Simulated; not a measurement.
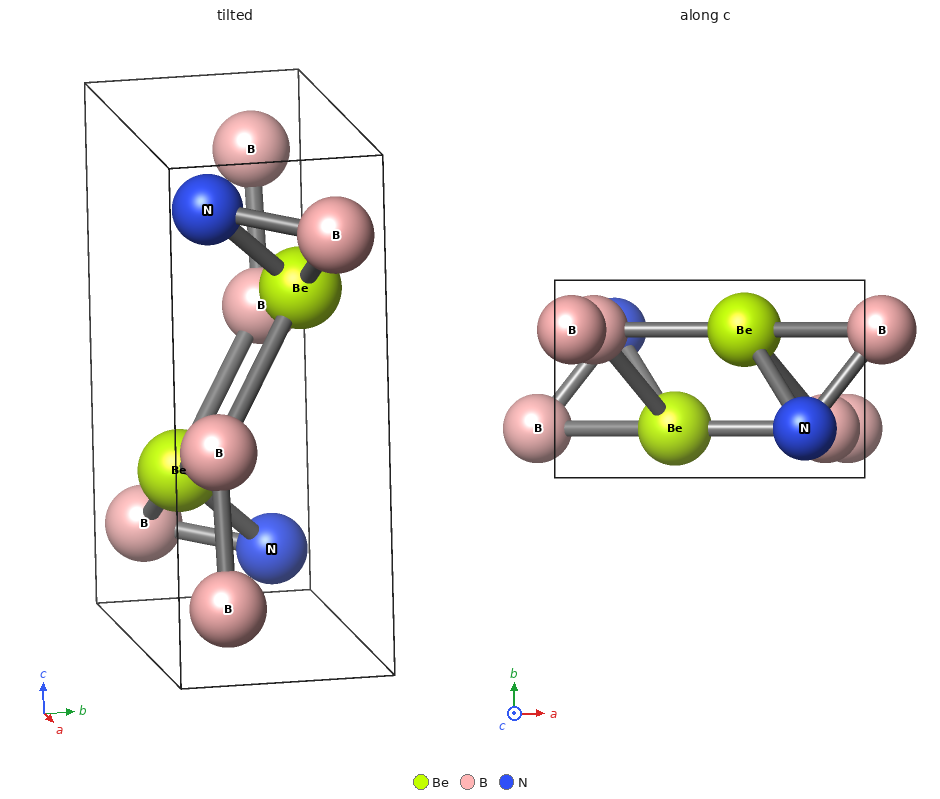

The crystal in a ball-and-stick representation, seen slightly off an axis and along the c axis. The outline marks the conventional unit cell. Cell: a = 3.94 Å, b = 2.50 Å, c = 5.97 Å, α = 90.00°, β = 95.39°, γ = 90.00°.

Its origin is a structure type filled with these elements by a generator (whether the compound takes this form wasn't checked). Earlier steps of the study, as a rule a relaxation of our own, may have changed the cell and positions, so they can lie some per cent off the listed ones. The program was used for an electronic-structure calculation on it.

### State composition, symmetry and coordination.

The solid is BeB₂N. The lattice is primitive monoclinic and the space group P2_1/m (No. 11). The cell comprises 2 formula units: 2 Be, 4 B, 2 N. With all contacts inside bonding distance counted, the coordination numbers are Be 7, B 5 to 7 (mean 6.0) and N 5.

Electronic-structure method: DFT PBE, scalar-relativistic, plane waves, PAW. Parameters: 420 eV cutoff, k-points about 0.18 Å⁻¹ apart, Gaussian smearing of 0.1 eV, no spin polarisation.

### Is the electronic structure metallic or gapped?

A metal: bands cross the Fermi level.

### How charged are the atoms, by the Bader scheme?

Be +1.63 e; B -0.89 to +1.48 e; N -2.22 e.

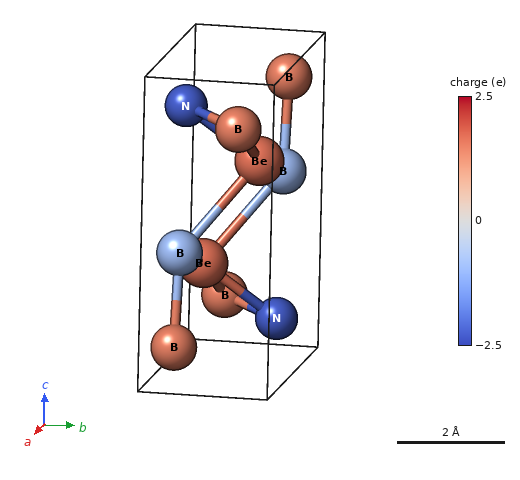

The atoms coloured by those charges. The run's cell of 8 atoms is drawn, so axes and origin can differ from the first picture.

### Is the structure relaxed at this level of theory?

Yes. All forces vanish to within 0.01 eV/Å. The pressure is 0.0 GPa, close to zero.

Timing: the PBE single point behind this (8 atoms in its input) took 7.5 min of wall time on one thread of Intel Xeon at 2.5 GHz (Skylake/Cascade Lake), with a peak memory of 0.87 GiB. Command: `dft run input.yaml --threads 1 --pin off --max-ram 2560MiB --backend cpu --events-out ev --progress --plain --runs-dir out`. The host was shared with other jobs. The program was a development build.
